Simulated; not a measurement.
**GeH₄ (singlet): PBE, r2SCAN, B97M-V over a scan of the scale of all distances, 6-31G**

How well do these functionals follow the top wave-function level for GeH₄ (singlet) over a scan of the scale of all distances?

Method: 6-31G, all electrons in the functionals; program: unnamed code, Gaussian basis.

The runs, in order: PBE, r2SCAN, B97M-V, at 0.892; 1.000; 1.108; 1.304; 1.471; 1.750; 2.008; 2.405.

19 further runs of the same task are left out: 1 for a mislabelled method, 1 for a known fault of the program, 11 that didn't finish, 6 set aside as unsound or not needed.

## (1) The system

The geometry derives from a PBE0/def2-TZVP stationary point (not a proven minimum). All distances are scaled together. No spin-orbit coupling is included. The filled d shell of Ge may be among the frozen orbitals whatever the setting's name suggests; the logs give the count.

5 atoms, charge 0, spin multiplicity 1.

Atoms are counted from 1 here; the program's logs count them from 0.

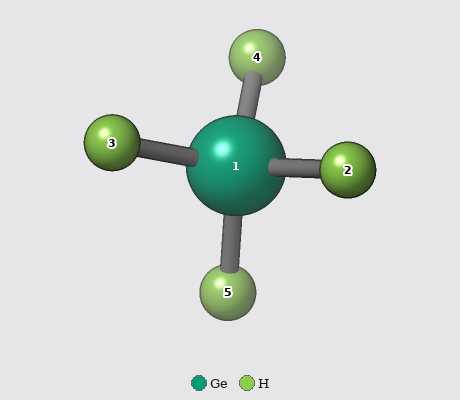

The structure; germanium teal, hydrogen green; atoms are numbered from 1 in the order of the file.

No dispersion term is added; B97M-V holds VV10 nonlocal correlation.

The geometry shown and the zero of energy belong to the point 1.000. The yardstick, FCI, and other wave-function levels (R restricted, U unrestricted, valence and pair active spaces) come from earlier runs.

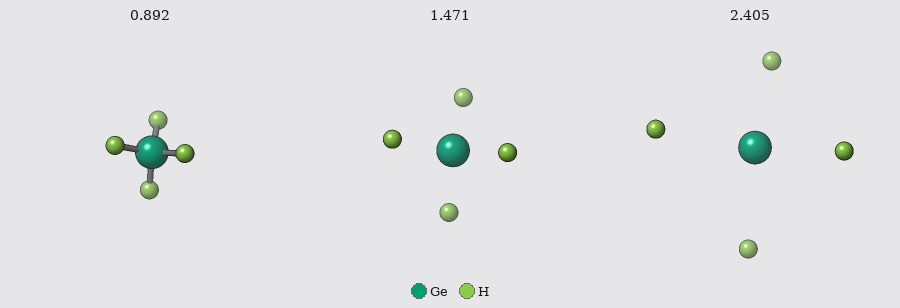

Three points of the scan; sticks are drawn by distance.

## (2) PBE, 0.892

Contents of in.yaml:

```yaml
crystal:
  periodic: [false, false, false]
  atoms:
    - {symbol: Ge, position_ang: [0.000000, 0.000000, 0.000000]}
    - {symbol: H, position_ang: [0.788817, 0.791381, 0.790354]}
    - {symbol: H, position_ang: [-0.791994, -0.788547, 0.790010]}
    - {symbol: H, position_ang: [-0.788372, 0.788986, -0.793188]}
    - {symbol: H, position_ang: [0.791549, -0.791820, -0.787176]}
basis:
  gaussian: {orbitals: 6-31G}
hamiltonian: {xc: {name: PBE}}
output: {orbitals: {seedname: orbitals}}
```

The run is started by

```bash
$ dft run in.yaml --threads 1 --pin off --events-out ev --progress --plain --max-ram 2393MiB
```

Output (excerpt; [...] marks lines left out):

```text
Functional definition: PBE
  name "PBE"
  cite "Perdew, Burke & Ernzerhof, Phys. Rev. Lett. 77, 3865 (1996) doi:10.1103/PhysRevLett.77.3865"
  parent pbe
[...]
378 factors; integrals over basis functions are off by at most 6.5e-4 eV
[...]
mean field -56562.71313720 eV, -2078.6413682081 hartree, gradient 1.4e-5 eV, S^2 0.000000; 0 other end points of the search recorded, 0 dependent functions left out
reference -56562.71317110 eV, -2078.6413694538 hartree; 18, 18 occupied and 19, 19 virtual orbitals, 378 factors
Total energy: -56562.71317110 eV, -2078.6413694538 hartree
```

Run time: 0.66 s. Hardware: 1 thread of Arm Neoverse V1, shared host.

## (3) PBE, 1.000

Contents of in.yaml:

```yaml
crystal:
  periodic: [false, false, false]
  atoms:
    - {symbol: Ge, position_ang: [0.000000, 0.000000, 0.000000]}
    - {symbol: H, position_ang: [0.884324, 0.887199, 0.886047]}
    - {symbol: H, position_ang: [-0.887886, -0.884021, 0.885661]}
    - {symbol: H, position_ang: [-0.883825, 0.884513, -0.889224]}
    - {symbol: H, position_ang: [0.887387, -0.887691, -0.882484]}
basis:
  gaussian: {orbitals: 6-31G}
hamiltonian: {xc: {name: PBE}}
output: {orbitals: {seedname: orbitals}}
```

The command is unchanged.

Output (excerpt; [...] marks lines left out):

```text
Functional definition: PBE
  name "PBE"
  cite "Perdew, Burke & Ernzerhof, Phys. Rev. Lett. 77, 3865 (1996) doi:10.1103/PhysRevLett.77.3865"
  parent pbe
[...]
378 factors; integrals over basis functions are off by at most 4.6e-4 eV
[...]
mean field -56563.98925505 eV, -2078.6882646743 hartree, gradient 1.9e-5 eV, S^2 0.000000; 0 other end points of the search recorded, 0 dependent functions left out
reference -56563.98928837 eV, -2078.6882658985 hartree; 18, 18 occupied and 19, 19 virtual orbitals, 378 factors
Total energy: -56563.98928837 eV, -2078.6882658985 hartree
```

It took 0.66 s on 1 thread of Arm Neoverse V1, shared host.

## (4) PBE, 1.108

Contents of in.yaml:

```yaml
crystal:
  periodic: [false, false, false]
  atoms:
    - {symbol: Ge, position_ang: [0.000000, 0.000000, 0.000000]}
    - {symbol: H, position_ang: [0.979831, 0.983016, 0.981740]}
    - {symbol: H, position_ang: [-0.983777, -0.979495, 0.981313]}
    - {symbol: H, position_ang: [-0.979278, 0.980040, -0.985260]}
    - {symbol: H, position_ang: [0.983225, -0.983562, -0.977792]}
basis:
  gaussian: {orbitals: 6-31G}
hamiltonian: {xc: {name: PBE}}
output: {orbitals: {seedname: orbitals}}
```

Same command.

Output (excerpt; [...] marks lines left out):

```text
Functional definition: PBE
  name "PBE"
  cite "Perdew, Burke & Ernzerhof, Phys. Rev. Lett. 77, 3865 (1996) doi:10.1103/PhysRevLett.77.3865"
  parent pbe
[...]
378 factors; integrals over basis functions are off by at most 3.4e-4 eV
[...]
mean field -56563.42787892 eV, -2078.6676344820 hartree, gradient 4.6e-5 eV, S^2 0.000000; 0 other end points of the search recorded, 0 dependent functions left out
reference -56563.42791176 eV, -2078.6676356888 hartree; 18, 18 occupied and 19, 19 virtual orbitals, 378 factors
Total energy: -56563.42791176 eV, -2078.6676356888 hartree
```

Run time: 0.66 s. Hardware: 1 thread of Arm Neoverse V1, shared host.

From 1.000: +54.2 kJ/mol.

## (5) PBE, 1.304

Contents of in.yaml:

```yaml
crystal:
  periodic: [false, false, false]
  atoms:
    - {symbol: Ge, position_ang: [0.000000, 0.000000, 0.000000]}
    - {symbol: H, position_ang: [1.153158, 1.156907, 1.155405]}
    - {symbol: H, position_ang: [-1.157803, -1.152763, 1.154902]}
    - {symbol: H, position_ang: [-1.152508, 1.153405, -1.159548]}
    - {symbol: H, position_ang: [1.157153, -1.157549, -1.150759]}
basis:
  gaussian: {orbitals: 6-31G}
hamiltonian: {xc: {name: PBE}}
output: {orbitals: {seedname: orbitals}}
```

Launched as before.

Output (excerpt; [...] marks lines left out):

```text
Functional definition: PBE
  name "PBE"
  cite "Perdew, Burke & Ernzerhof, Phys. Rev. Lett. 77, 3865 (1996) doi:10.1103/PhysRevLett.77.3865"
  parent pbe
[...]
378 factors; integrals over basis functions are off by at most 3.9e-4 eV
[...]
mean field -56560.62981847 eV, -2078.5648076570 hartree, gradient 4.7e-6 eV, S^2 0.000000; 0 other end points of the search recorded, 0 dependent functions left out
reference -56560.62985175 eV, -2078.5648088799 hartree; 18, 18 occupied and 19, 19 virtual orbitals, 378 factors
Total energy: -56560.62985175 eV, -2078.5648088799 hartree
```

It took 0.63 s on 1 thread of Arm Neoverse V1, shared host.

From 1.000: +324.1 kJ/mol.

## (6) PBE, 1.471

Contents of in.yaml:

```yaml
crystal:
  periodic: [false, false, false]
  atoms:
    - {symbol: Ge, position_ang: [0.000000, 0.000000, 0.000000]}
    - {symbol: H, position_ang: [1.300840, 1.305069, 1.303375]}
    - {symbol: H, position_ang: [-1.306080, -1.300395, 1.302808]}
    - {symbol: H, position_ang: [-1.300107, 1.301119, -1.308049]}
    - {symbol: H, position_ang: [1.305347, -1.305793, -1.298134]}
basis:
  gaussian: {orbitals: 6-31G}
magnetization: {spin_polarized: true, initial_magnetization: 0}
hamiltonian: {xc: {name: PBE}}
output: {orbitals: {seedname: orbitals}}
```

Same command.

Output (excerpt; [...] marks lines left out):

```text
Functional definition: PBE
  name "PBE"
  cite "Perdew, Burke & Ernzerhof, Phys. Rev. Lett. 77, 3865 (1996) doi:10.1103/PhysRevLett.77.3865"
  parent pbe
[...]
386 factors; integrals over basis functions are off by at most 3.5e-4 eV
[...]
mean field -56557.94992366 eV, -2078.4663233393 hartree, gradient 4.8e-6 eV, S^2 0.000000; 1 other end points of the search recorded, 0 dependent functions left out
reference -56557.94995778 eV, -2078.4663245929 hartree; 18, 18 occupied and 19, 19 virtual orbitals, 386 factors
Total energy: -56557.94995778 eV, -2078.4663245929 hartree
```

It took 0.99 s on 1 thread of Arm Neoverse V1, shared host.

From the report: ⟨S²⟩ of the determinant 0.000 (pure singlet: 0.00).

From 1.000: +582.7 kJ/mol.

## (7) PBE, 1.750

Contents of in.yaml:

```yaml
crystal:
  periodic: [false, false, false]
  atoms:
    - {symbol: Ge, position_ang: [0.000000, 0.000000, 0.000000]}
    - {symbol: H, position_ang: [1.547567, 1.552598, 1.550582]}
    - {symbol: H, position_ang: [-1.553800, -1.547036, 1.549907]}
    - {symbol: H, position_ang: [-1.546694, 1.547898, -1.556142]}
    - {symbol: H, position_ang: [1.552928, -1.553459, -1.544347]}
basis:
  gaussian: {orbitals: 6-31G}
magnetization: {spin_polarized: true, initial_magnetization: 0}
hamiltonian: {xc: {name: PBE}}
output: {orbitals: {seedname: orbitals}}
```

Same command.

Output (excerpt; [...] marks lines left out):

```text
Functional definition: PBE
  name "PBE"
  cite "Perdew, Burke & Ernzerhof, Phys. Rev. Lett. 77, 3865 (1996) doi:10.1103/PhysRevLett.77.3865"
  parent pbe
[...]
394 factors; integrals over basis functions are off by at most 4.1e-4 eV
[...]
mean field -56554.39783403 eV, -2078.3357864531 hartree, gradient 6.4e-6 eV, S^2 0.792902; 15 other end points of the search recorded, 0 dependent functions left out
reference -56554.39787133 eV, -2078.3357878237 hartree; 18, 18 occupied and 19, 19 virtual orbitals, 394 factors
Total energy: -56554.39787133 eV, -2078.3357878237 hartree
```

Wall time 8 s (1 thread of Arm Neoverse V1, shared host).

From the report: ⟨S²⟩ of the determinant 0.793 (pure singlet: 0.00). The determinant is far from a pure spin state, so its energy mixes those of several spin states (harmless only where they are near-degenerate, as at dissociation).

From 1.000: +925.4 kJ/mol.

## (8) PBE, 2.008

Contents of in.yaml:

```yaml
crystal:
  periodic: [false, false, false]
  atoms:
    - {symbol: Ge, position_ang: [0.000000, 0.000000, 0.000000]}
    - {symbol: H, position_ang: [1.775722, 1.781495, 1.779182]}
    - {symbol: H, position_ang: [-1.782875, -1.775114, 1.778408]}
    - {symbol: H, position_ang: [-1.774721, 1.776102, -1.785562]}
    - {symbol: H, position_ang: [1.781874, -1.782483, -1.772028]}
basis:
  gaussian: {orbitals: 6-31G}
magnetization: {spin_polarized: true, initial_magnetization: 0}
hamiltonian: {xc: {name: PBE}}
output: {orbitals: {seedname: orbitals}}
```

Same command.

Output (excerpt; [...] marks lines left out):

```text
Functional definition: PBE
  name "PBE"
  cite "Perdew, Burke & Ernzerhof, Phys. Rev. Lett. 77, 3865 (1996) doi:10.1103/PhysRevLett.77.3865"
  parent pbe
[...]
394 factors; integrals over basis functions are off by at most 4.5e-4 eV
[...]
mean field -56552.81753207 eV, -2078.2777114271 hartree, gradient 5.0e-6 eV, S^2 2.018528; 20 other end points of the search recorded, 0 dependent functions left out
reference -56552.81757586 eV, -2078.2777130364 hartree; 18, 18 occupied and 19, 19 virtual orbitals, 394 factors
Total energy: -56552.81757586 eV, -2078.2777130364 hartree
```

Run time: 11 s. Hardware: 1 thread of Arm Neoverse V1, shared host.

From the report: ⟨S²⟩ of the determinant 2.019 (pure singlet: 0.00). The determinant is far from a pure spin state, so its energy mixes those of several spin states (harmless only where they are near-degenerate, as at dissociation).

From 1.000: +1077.9 kJ/mol.

## (9) PBE, 2.405

Contents of in.yaml:

```yaml
crystal:
  periodic: [false, false, false]
  atoms:
    - {symbol: Ge, position_ang: [0.000000, 0.000000, 0.000000]}
    - {symbol: H, position_ang: [2.126799, 2.133713, 2.130943]}
    - {symbol: H, position_ang: [-2.135365, -2.126070, 2.130015]}
    - {symbol: H, position_ang: [-2.125600, 2.127254, -2.138584]}
    - {symbol: H, position_ang: [2.134166, -2.134897, -2.122374]}
basis:
  gaussian: {orbitals: 6-31G}
magnetization: {spin_polarized: true, initial_magnetization: 0}
hamiltonian: {xc: {name: PBE}}
output: {orbitals: {seedname: orbitals}}
```

The command is unchanged.

Output (excerpt; [...] marks lines left out):

```text
Functional definition: PBE
  name "PBE"
  cite "Perdew, Burke & Ernzerhof, Phys. Rev. Lett. 77, 3865 (1996) doi:10.1103/PhysRevLett.77.3865"
  parent pbe
[...]
390 factors; integrals over basis functions are off by at most 5.2e-4 eV
[...]
mean field -56552.00738011 eV, -2078.2479388917 hartree, gradient 8.6e-6 eV, S^2 2.790563; 23 other end points of the search recorded, 0 dependent functions left out
reference -56552.00743626 eV, -2078.2479409550 hartree; 18, 18 occupied and 19, 19 virtual orbitals, 390 factors
Total energy: -56552.00743626 eV, -2078.2479409550 hartree
```

It took 14 s on 1 thread of Arm Neoverse V1, shared host.

From the report: ⟨S²⟩ of the determinant 2.791 (pure singlet: 0.00). The determinant is far from a pure spin state, so its energy mixes those of several spin states (harmless only where they are near-degenerate, as at dissociation).

From 1.000: +1156.1 kJ/mol.

## (10) r2SCAN, 0.892

Contents of in.yaml:

```yaml
crystal:
  periodic: [false, false, false]
  atoms:
    - {symbol: Ge, position_ang: [0.000000, 0.000000, 0.000000]}
    - {symbol: H, position_ang: [0.788817, 0.791381, 0.790354]}
    - {symbol: H, position_ang: [-0.791994, -0.788547, 0.790010]}
    - {symbol: H, position_ang: [-0.788372, 0.788986, -0.793188]}
    - {symbol: H, position_ang: [0.791549, -0.791820, -0.787176]}
basis:
  gaussian: {orbitals: 6-31G}
hamiltonian: {xc: {name: r2SCAN}}
```

The command is unchanged.

Output (excerpt; [...] marks lines left out):

```text
Functional definition: r2SCAN
  name "r2SCAN"
  cite "Furness, Kaplan, Ning, Perdew & Sun, J. Phys. Chem. Lett. 11, 8208 (2020) doi:10.1021/acs.jpclett.0c02405"
  cite "Furness, Kaplan, Ning, Perdew & Sun, J. Phys. Chem. Lett. 11, 9248 (2020) doi:10.1021/acs.jpclett.0c03077"
  parent r2scan
[...]
378 factors; integrals over basis functions are off by at most 6.5e-4 eV
[...]
mean field -56571.25488498 eV, -2078.9552716492 hartree, gradient 3.0e-5 eV, S^2 0.000000; 0 other end points of the search recorded, 0 dependent functions left out
reference -56571.25489508 eV, -2078.9552720202 hartree; 18, 18 occupied and 19, 19 virtual orbitals, 378 factors
Total energy: -56571.25489508 eV, -2078.9552720202 hartree
```

Wall time 1.3 s (1 thread of Arm Neoverse V1, shared host).

## (11) r2SCAN, 1.000

Contents of in.yaml:

```yaml
crystal:
  periodic: [false, false, false]
  atoms:
    - {symbol: Ge, position_ang: [0.000000, 0.000000, 0.000000]}
    - {symbol: H, position_ang: [0.884324, 0.887199, 0.886047]}
    - {symbol: H, position_ang: [-0.887886, -0.884021, 0.885661]}
    - {symbol: H, position_ang: [-0.883825, 0.884513, -0.889224]}
    - {symbol: H, position_ang: [0.887387, -0.887691, -0.882484]}
basis:
  gaussian: {orbitals: 6-31G}
hamiltonian: {xc: {name: r2SCAN}}
```

The command is unchanged.

Output (excerpt; [...] marks lines left out):

```text
Functional definition: r2SCAN
  name "r2SCAN"
  cite "Furness, Kaplan, Ning, Perdew & Sun, J. Phys. Chem. Lett. 11, 8208 (2020) doi:10.1021/acs.jpclett.0c02405"
  cite "Furness, Kaplan, Ning, Perdew & Sun, J. Phys. Chem. Lett. 11, 9248 (2020) doi:10.1021/acs.jpclett.0c03077"
  parent r2scan
[...]
378 factors; integrals over basis functions are off by at most 4.6e-4 eV
[...]
mean field -56572.39782344 eV, -2078.9972738630 hartree, gradient 2.6e-5 eV, S^2 0.000000; 0 other end points of the search recorded, 0 dependent functions left out
reference -56572.39783346 eV, -2078.9972742310 hartree; 18, 18 occupied and 19, 19 virtual orbitals, 378 factors
Total energy: -56572.39783346 eV, -2078.9972742310 hartree
```

Run time: 1.3 s. Hardware: 1 thread of Arm Neoverse V1, shared host.

## (12) r2SCAN, 1.108

Contents of in.yaml:

```yaml
crystal:
  periodic: [false, false, false]
  atoms:
    - {symbol: Ge, position_ang: [0.000000, 0.000000, 0.000000]}
    - {symbol: H, position_ang: [0.979831, 0.983016, 0.981740]}
    - {symbol: H, position_ang: [-0.983777, -0.979495, 0.981313]}
    - {symbol: H, position_ang: [-0.979278, 0.980040, -0.985260]}
    - {symbol: H, position_ang: [0.983225, -0.983562, -0.977792]}
basis:
  gaussian: {orbitals: 6-31G}
hamiltonian: {xc: {name: r2SCAN}}
```

Same command.

Output (excerpt; [...] marks lines left out):

```text
Functional definition: r2SCAN
  name "r2SCAN"
  cite "Furness, Kaplan, Ning, Perdew & Sun, J. Phys. Chem. Lett. 11, 8208 (2020) doi:10.1021/acs.jpclett.0c02405"
  cite "Furness, Kaplan, Ning, Perdew & Sun, J. Phys. Chem. Lett. 11, 9248 (2020) doi:10.1021/acs.jpclett.0c03077"
  parent r2scan
[...]
378 factors; integrals over basis functions are off by at most 3.4e-4 eV
[...]
mean field -56571.69545499 eV, -2078.9714622986 hartree, gradient 2.5e-5 eV, S^2 0.000000; 0 other end points of the search recorded, 0 dependent functions left out
reference -56571.69546498 eV, -2078.9714626657 hartree; 18, 18 occupied and 19, 19 virtual orbitals, 378 factors
Total energy: -56571.69546498 eV, -2078.9714626657 hartree
```

Wall time 1.3 s (1 thread of Arm Neoverse V1, shared host).

From 1.000: +67.8 kJ/mol.

## (13) r2SCAN, 1.304

Contents of in.yaml:

```yaml
crystal:
  periodic: [false, false, false]
  atoms:
    - {symbol: Ge, position_ang: [0.000000, 0.000000, 0.000000]}
    - {symbol: H, position_ang: [1.153158, 1.156907, 1.155405]}
    - {symbol: H, position_ang: [-1.157803, -1.152763, 1.154902]}
    - {symbol: H, position_ang: [-1.152508, 1.153405, -1.159548]}
    - {symbol: H, position_ang: [1.157153, -1.157549, -1.150759]}
basis:
  gaussian: {orbitals: 6-31G}
hamiltonian: {xc: {name: r2SCAN}}
output: {forces: true}
```

Launched as before.

Output (excerpt; [...] marks lines left out):

```text
Functional definition: r2SCAN
  name "r2SCAN"
  cite "Furness, Kaplan, Ning, Perdew & Sun, J. Phys. Chem. Lett. 11, 8208 (2020) doi:10.1021/acs.jpclett.0c02405"
  cite "Furness, Kaplan, Ning, Perdew & Sun, J. Phys. Chem. Lett. 11, 9248 (2020) doi:10.1021/acs.jpclett.0c03077"
  parent r2scan
[...]
378 factors; integrals over basis functions are off by at most 3.9e-4 eV
[...]
Atom 1 at     1.153158     1.156907     1.155405 Å, force    -1.651996    -1.657366    -1.655215 eV/Å
Atom 2 at    -1.157803    -1.152763     1.154902 Å, force     1.658650     1.651430    -1.654494 eV/Å
Atom 3 at    -1.152508     1.153405    -1.159548 Å, force     1.651065    -1.652350     1.661149 eV/Å
Atom 4 at     1.157153    -1.157549    -1.150759 Å, force    -1.657719     1.658286     1.648559 eV/Å
Dipole moment:     0.000000    -0.000000    -0.000000 e Å
```

It took 1.6 s on 1 thread of Arm Neoverse V1, shared host.

From 1.000: +362.7 kJ/mol.

## (14) r2SCAN, 1.471

Contents of in.yaml:

```yaml
crystal:
  periodic: [false, false, false]
  atoms:
    - {symbol: Ge, position_ang: [0.000000, 0.000000, 0.000000]}
    - {symbol: H, position_ang: [1.300840, 1.305069, 1.303375]}
    - {symbol: H, position_ang: [-1.306080, -1.300395, 1.302808]}
    - {symbol: H, position_ang: [-1.300107, 1.301119, -1.308049]}
    - {symbol: H, position_ang: [1.305347, -1.305793, -1.298134]}
basis:
  gaussian: {orbitals: 6-31G}
magnetization: {spin_polarized: true, initial_magnetization: 0}
hamiltonian: {xc: {name: r2SCAN}}
```

Same command.

Output (excerpt; [...] marks lines left out):

```text
Functional definition: r2SCAN
  name "r2SCAN"
  cite "Furness, Kaplan, Ning, Perdew & Sun, J. Phys. Chem. Lett. 11, 8208 (2020) doi:10.1021/acs.jpclett.0c02405"
  cite "Furness, Kaplan, Ning, Perdew & Sun, J. Phys. Chem. Lett. 11, 9248 (2020) doi:10.1021/acs.jpclett.0c03077"
  parent r2scan
[...]
386 factors; integrals over basis functions are off by at most 3.5e-4 eV
[...]
mean field -56565.75063487 eV, -2078.7529941884 hartree, gradient 6.9e-6 eV, S^2 0.000000; 1 other end points of the search recorded, 0 dependent functions left out
reference -56565.75064667 eV, -2078.7529946221 hartree; 18, 18 occupied and 19, 19 virtual orbitals, 386 factors
Total energy: -56565.75064667 eV, -2078.7529946221 hartree
```

Run time: 2.2 s. Hardware: 1 thread of Arm Neoverse V1, shared host.

From the report: ⟨S²⟩ of the determinant 0.000 (pure singlet: 0.00).

From 1.000: +641.4 kJ/mol.

## (15) r2SCAN, 1.750

Contents of in.yaml:

```yaml
crystal:
  periodic: [false, false, false]
  atoms:
    - {symbol: Ge, position_ang: [0.000000, 0.000000, 0.000000]}
    - {symbol: H, position_ang: [1.547567, 1.552598, 1.550582]}
    - {symbol: H, position_ang: [-1.553800, -1.547036, 1.549907]}
    - {symbol: H, position_ang: [-1.546694, 1.547898, -1.556142]}
    - {symbol: H, position_ang: [1.552928, -1.553459, -1.544347]}
basis:
  gaussian: {orbitals: 6-31G}
magnetization: {spin_polarized: true, initial_magnetization: 0}
hamiltonian: {xc: {name: r2SCAN}}
```

Launched as before.

Output (excerpt; [...] marks lines left out):

```text
Functional definition: r2SCAN
  name "r2SCAN"
  cite "Furness, Kaplan, Ning, Perdew & Sun, J. Phys. Chem. Lett. 11, 8208 (2020) doi:10.1021/acs.jpclett.0c02405"
  cite "Furness, Kaplan, Ning, Perdew & Sun, J. Phys. Chem. Lett. 11, 9248 (2020) doi:10.1021/acs.jpclett.0c03077"
  parent r2scan
[...]
394 factors; integrals over basis functions are off by at most 4.1e-4 eV
[...]
mean field -56562.41029603 eV, -2078.6302390003 hartree, gradient 2.4e-5 eV, S^2 1.461189; 16 other end points of the search recorded, 0 dependent functions left out
reference -56562.41030884 eV, -2078.6302394712 hartree; 18, 18 occupied and 19, 19 virtual orbitals, 394 factors
Total energy: -56562.41030884 eV, -2078.6302394712 hartree
```

It took 22 s on 1 thread of Arm Neoverse V1, shared host.

From the report: ⟨S²⟩ of the determinant 1.461 (pure singlet: 0.00). The determinant is far from a pure spin state, so its energy mixes those of several spin states (harmless only where they are near-degenerate, as at dissociation).

From 1.000: +963.6 kJ/mol.

[end of part 1 of 3]
